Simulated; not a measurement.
# Single-point calculation, with input and output: CH8Ge2

CH8Ge2 ((H3Ge)2CH2), computed with RKS PBE0-D4/def2-SVP.

The geometry comes from this level: r2SCAN-D4/def2-SVP.

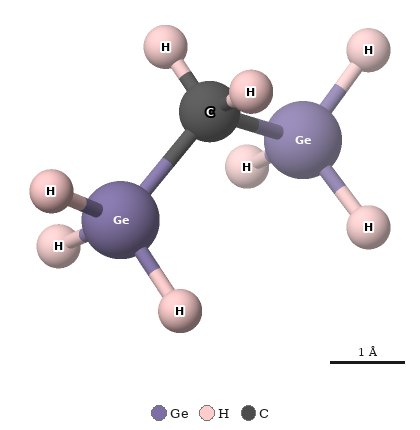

**Figure 1.** The input geometry (ball-and-stick view, seen at a tilt). Sticks mark near contacts. Bond lengths as drawn: C–Ge 1.96 Å, C–H 1.10 Å and Ge–H 1.54 Å.

**The input**
```yaml
crystal:
  periodic: [false, false, false]
  atoms:
    - {symbol: Ge, position_ang: [-0.951858, -1.308270, 0.388819]}
    - {symbol: H, position_ang: [-1.611790, -1.817939, 1.681594]}
    - {symbol: H, position_ang: [0.011049, -2.385554, -0.136913]}
    - {symbol: H, position_ang: [-2.043956, -1.064109, -0.665490]}
    - {symbol: C, position_ang: [0.027050, 0.352559, 0.729783]}
    - {symbol: Ge, position_ang: [0.935173, 1.090322, -0.839897]}
    - {symbol: H, position_ang: [1.969337, 0.082215, -1.367232]}
    - {symbol: H, position_ang: [-0.088291, 1.375955, -1.951228]}
    - {symbol: H, position_ang: [1.655617, 2.400316, -0.477386]}
    - {symbol: H, position_ang: [0.775282, 0.168692, 1.518510]}
    - {symbol: H, position_ang: [-0.677611, 1.105802, 1.119449]}
basis:
  gaussian: {orbitals: def2-SVP, initial_orbitals: start.molden}
hamiltonian: {xc: pbe0, dispersion: d4}
output: {orbitals: {seedname: orbitals}}
```

Run as:
```bash
dft run in.yaml --threads 4 --pin off --events-out ev --progress --plain --max-ram 3916MiB
```

**The program's output**
```
Functional definition: PBE0
  name "PBE0"
  cite "Adamo & Barone, J. Chem. Phys. 110, 6158 (1999) doi:10.1063/1.478522"
  cite "Perdew, Burke & Ernzerhof, Phys. Rev. Lett. 77, 3865 (1996) doi:10.1103/PhysRevLett.77.3865"
  parent pbe
  parameter a = 0.25
  parameter kappa = 0.804
  parameter beta = 0.06672455060314922
  exchange = (1 - a)*pbe_x(kappa = kappa, mu = beta*pi^2/3) + a*exact_x
  correlation = pbe_c(beta = beta)
1190 factors; integrals over basis functions are off by at most 1.4e-3 eV
mean field evaluation 1: about -114172.7432 eV, gradient 4.7e0 eV
mean field evaluation 2: about -114172.7861 eV, gradient 4.5e-2 eV
mean field evaluation 4: about -114172.8571 eV, gradient 3.8e-4 eV
mean field evaluation 8: about -114168.7027 eV, gradient 4.4e1 eV
mean field evaluation 16: about -114172.8571 eV, gradient 1.9e-2 eV
mean field -114172.85711150 eV, -4195.7751097056 hartree, gradient 2.5e-5 eV, S^2 0.000000; 1 other end points of the search recorded, 0 dependent functions left out
reference -114172.85714366 eV, -4195.7751108875 hartree; 39, 39 occupied and 79, 79 virtual orbitals, 1190 factors
Total energy: -114173.03934920 eV, -4195.7818068174 hartree
```

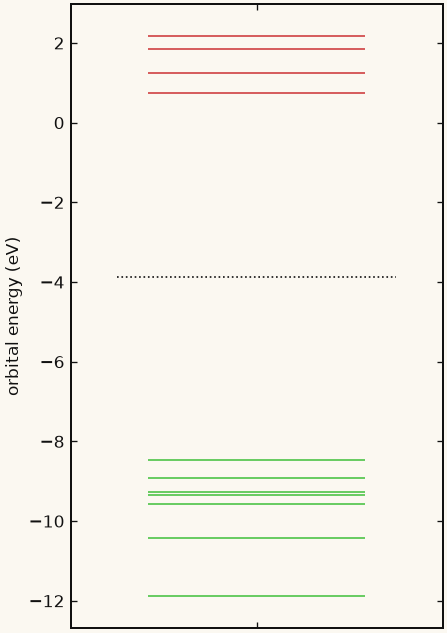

**Figure 2.** Orbital energies near the frontier; the dotted line parts filled from empty levels, and levels within 0.02 eV of each other stand side by side. Highest filled −8.48 eV, lowest empty 0.75 eV, 9.23 eV apart.

**Key numbers**

```tsv
quantity	value
outcome	converged
total energy	−114173.0393 eV
mean-field energy	−114172.8571 eV
dispersion energy	−0.1822 eV
SCF solution under orbital rotations	stable
HOMO	−8.48 eV
LUMO	0.75 eV
hardware	4 threads of Arm Neoverse V1, 23 GiB of memory available, shared host
wall time	2 s (CPU time 7.4 s)
peak memory	0.26 GiB
```
